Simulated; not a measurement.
# Si2H4 (quintet): one geometry, many settings

What do other methods and options give for Si2H4 (quintet) at this geometry, and how long do they take?

Method: the settings change from run to run; program: unnamed code, Gaussian basis.

26 further runs of the same task are left out: 10 that didn't finish, 16 set aside as unsound or not needed.

## 1. The system

The geometry is a PBE0/def2-TZVP stationary point (not a proven minimum) of the parent state, kept for this charge and spin.

6 atoms, charge 0, spin multiplicity 5.

Atoms are counted from 1 here; the program's logs count them from 0.

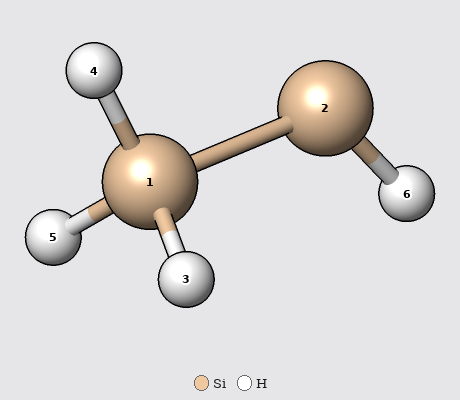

The geometry (silicon light orange, hydrogen white); atoms are numbered from 1 in the order of the file.

## 2. HF/def2-mTZVP

in.yaml

```yaml
crystal:
  periodic: [false, false, false]
  atoms:
    - {symbol: Si, position_ang: [0.000000, -0.042283, 1.106932]}
    - {symbol: Si, position_ang: [0.000000, 0.087730, -1.206301]}
    - {symbol: H, position_ang: [1.209065, -0.747364, 1.613865]}
    - {symbol: H, position_ang: [0.000001, 1.352573, 1.617487]}
    - {symbol: H, position_ang: [-1.209066, -0.747363, 1.613865]}
    - {symbol: H, position_ang: [-0.000001, -1.124200, -2.076363]}
basis:
  gaussian: {orbitals: def2-mTZVP}
magnetization: {spin_polarized: true, initial_magnetization: 4}
hamiltonian: {xc: hf}
accuracy: high
output: {orbitals: {seedname: orbitals}}
```

Launch:

```bash
$ dft run in.yaml --threads 1 --pin off --events-out ev --progress --plain --max-ram 2393MiB
```

Standard output:

```text
Functional definition: HF
  name "HF"
  cite "Fock, Z. Phys. 61, 126 (1930) doi:10.1007/BF01340294"
  parent pbe
  exchange = exact_x
  correlation = 0
1088 factors; integrals over basis functions are off by at most 3.8e-9 eV
mean field evaluation 1: about -15777.2604 eV, gradient 9.4e0 eV
mean field evaluation 2: about -15777.2697 eV, gradient 9.4e0 eV
mean field evaluation 4: about -15778.9354 eV, gradient 1.4e0 eV
mean field evaluation 8: about -15779.0328 eV, gradient 2.0e-1 eV
mean field evaluation 16: about -15779.0379 eV, gradient 2.8e-8 eV
mean field evaluation 32: about -15777.4104 eV, gradient 6.4e0 eV
mean field -15779.03788001 eV, -579.8689466745 hartree, gradient 3.0e-8 eV, S^2 6.011928; 0 other end points of the search recorded, 0 dependent functions left out
reference -15779.03788001 eV, -579.8689466745 hartree; 18, 14 occupied and 38, 42 virtual orbitals, 1088 factors
Total energy: -15779.03788001 eV, -579.8689466745 hartree
```

Wall time 1.3 s (1 thread of Arm Neoverse V1, shared host).

From the report: ⟨S²⟩ of the determinant 6.012 (pure quintet: 6.00).

## 3. BCCD on UHF/cc-pVDZ

in.yaml, as its differences from that of step 2:

```diff
@@ -10,6 +10,5 @@
 basis:
-  gaussian: {orbitals: def2-mTZVP}
+  gaussian: {orbitals: cc-pVDZ}
 magnetization: {spin_polarized: true, initial_magnetization: 4}
-hamiltonian: {xc: hf}
-accuracy: high
-output: {orbitals: {seedname: orbitals}}
+correlation: {method: bccd, electrons: outside_noble_gas, diis_vectors: 1}
+output: {forces: true}
```

Same command.

Standard output (excerpt; [...] marks lines left out):

```text
Functional definition: HF
  name "HF"
  cite "Fock, Z. Phys. 61, 126 (1930) doi:10.1007/BF01340294"
  parent pbe
[...]
539 factors; integrals over basis functions are off by at most 1.1e-3 eV
[...]
mean field -15779.26131864 eV, -579.8771578926 hartree, gradient 4.4e-6 eV, S^2 6.013960; 5 other end points of the search recorded, 0 dependent functions left out
determinant -15779.26131864 eV, -579.8771578926 hartree, with singles and doubles -15784.86689522 eV, -580.0831590322 hartree
determinant -15778.16050593 eV, -579.8367037717 hartree, with singles and doubles -15783.79068940 eV, -580.0436091978 hartree
determinant -15777.23926912 eV, -579.8028489434 hartree, with singles and doubles -15782.87166355 eV, -580.0098356208 hartree
determinant -15776.93182538 eV, -579.7915505943 hartree, with singles and doubles -15782.64242451 eV, -580.0014112416 hartree
[...]
reference -15779.26131864 eV, -579.8771578926 hartree; 8, 4 occupied and 38, 42 virtual orbitals, 539 factors
second order -4.36966792 eV of doubles, -0.00000000 eV of singles
cycle   1  -5.60087707 eV  change    4.7e-3 eV  update   1.3e-2
[...]
cycle  25  -5.59522484 eV  change    7.5e-8 eV  update   6.1e-7
[...]
Total energy: -15784.85654348 eV, -580.0827786128 hartree
Atom 0 at     0.000000    -0.042283     1.106932 Å, force     0.000001     0.927606     2.654665 eV/Å
Atom 1 at     0.000000     0.087730    -1.206301 Å, force     0.000001     1.211695     0.408018 eV/Å
Atom 2 at     1.209065    -0.747364     1.613865 Å, force     0.143342    -0.074767    -0.384795 eV/Å
Atom 3 at     0.000001     1.352573     1.617487 Å, force     0.000000     0.623575     1.082886 eV/Å
Atom 4 at    -1.209066    -0.747363     1.613865 Å, force    -0.143342    -0.074767    -0.384795 eV/Å
Atom 5 at    -0.000001    -1.124200    -2.076363 Å, force    -0.000002    -2.613342    -3.375979 eV/Å
Dipole moment:    -0.000000    -0.026310    -0.022780 e Å
```

Run time: 10 s. Hardware: 1 thread of Arm Neoverse V1, shared host.

From the report: ⟨S²⟩ of the determinant 6.014 (pure quintet: 6.00); correlation -5.5952 eV; largest double amplitude 0.05.

## 4. CCSDT(Q)/B on ROHF/STO-3G

in.yaml, as its differences from that of step 3:

```diff
@@ -10,5 +10,7 @@
 basis:
-  gaussian: {orbitals: cc-pVDZ}
-magnetization: {spin_polarized: true, initial_magnetization: 4}
-correlation: {method: bccd, electrons: outside_noble_gas, diis_vectors: 1}
+  gaussian: {orbitals: STO-3G}
+magnetization: {spin_polarized: false, initial_magnetization: 4}
+correlation: {method: ccsdt_q_b, electrons: outside_noble_gas}
+accuracy: high
+scf: {lower_state_search: full}
 output: {forces: true}
```

Launched as before.

Standard output (excerpt; [...] marks lines left out):

```text
Functional definition: HF
  name "HF"
  cite "Fock, Z. Phys. 61, 126 (1930) doi:10.1007/BF01340294"
  parent pbe
[...]
386 factors; integrals over basis functions are off by at most 7.6e-9 eV
[...]
mean field -15594.55818898 eV, -573.0894430737 hartree, gradient 1.9e-8 eV, S^2 6.000000; 6 other end points of the search recorded, 0 dependent functions left out
10 core orbitals not correlated: weight in the atoms' cores, before any rotation towards them, 1.000 or more for the frozen orbitals, at most 0.000 for the correlated occupied ones
reference -15594.55818898 eV, -573.0894430737 hartree; 8, 4 occupied and 4, 8 virtual orbitals, 386 factors
second order -1.38237907 eV of doubles, -0.01119810 eV of singles
cycle   1  -1.89940024 eV  change   -5.1e-1 eV  update   6.9e-2
[...]
cycle  36  -2.32637090 eV  change   6.1e-10 eV  update  9.8e-10
perturbative correction -0.00026469 eV, -0.0000097272 hartree
[...]
Total energy: -15596.88482456 eV, -573.1749453545 hartree
Atom 0 at     0.000000    -0.042283     1.106932 Å, force     0.000001     0.891470     8.815958 eV/Å
Atom 1 at     0.000000     0.087730    -1.206301 Å, force    -0.000001    -0.394341    -6.336108 eV/Å
Atom 2 at     1.209065    -0.747364     1.613865 Å, force    -0.656582     0.300555    -0.096758 eV/Å
Atom 3 at     0.000001     1.352573     1.617487 Å, force    -0.000000    -0.374654     0.622880 eV/Å
Atom 4 at    -1.209066    -0.747363     1.613865 Å, force     0.656582     0.300554    -0.096758 eV/Å
Atom 5 at    -0.000001    -1.124200    -2.076363 Å, force    -0.000001    -0.723584    -2.909213 eV/Å
Dipole moment:     0.000000     0.147885    -0.077419 e Å
```

Run time: 12 s. Hardware: 1 thread of Arm Neoverse V1, shared host.

From the report: correlation -2.3266 eV; T1 0.024; largest double amplitude 0.12.

## 5. The runs in one table

Where basis and cores are those of an earlier UCCSDT(Q)/cc-pVDZ run (-15785.0851 eV), and the state is the same kind, the miss against it is given.

| level | correlated | functions | energy (eV) | from UCCSDT(Q) (meV) | time |
| --- | --- | --- | --- | --- | --- |
| HF/def2-mTZVP |  | 56 | -15779.0379 |  | 1.3 s |
| BCCD on UHF/cc-pVDZ | outside noble gas | 56 | -15784.8565 | 228.6 | 10 s |
| CCSDT(Q)/B on ROHF/STO-3G | outside noble gas | 22 | -15596.8848 |  | 12 s |

## 6. Results

| quantity | value |
| --- | --- |
| runs | 3 |
| quickest | HF/def2-mTZVP, 1.3 s |
| slowest | CCSDT(Q)/B on ROHF/STO-3G, 12 s |

**Reading.** Total energies in different bases, with other cores or another treatment of relativity can't be set against each other. CCSDT(Q)/B on ROHF/STO-3G took 9 times as long as HF/def2-mTZVP; the jobs differ in more than the method.
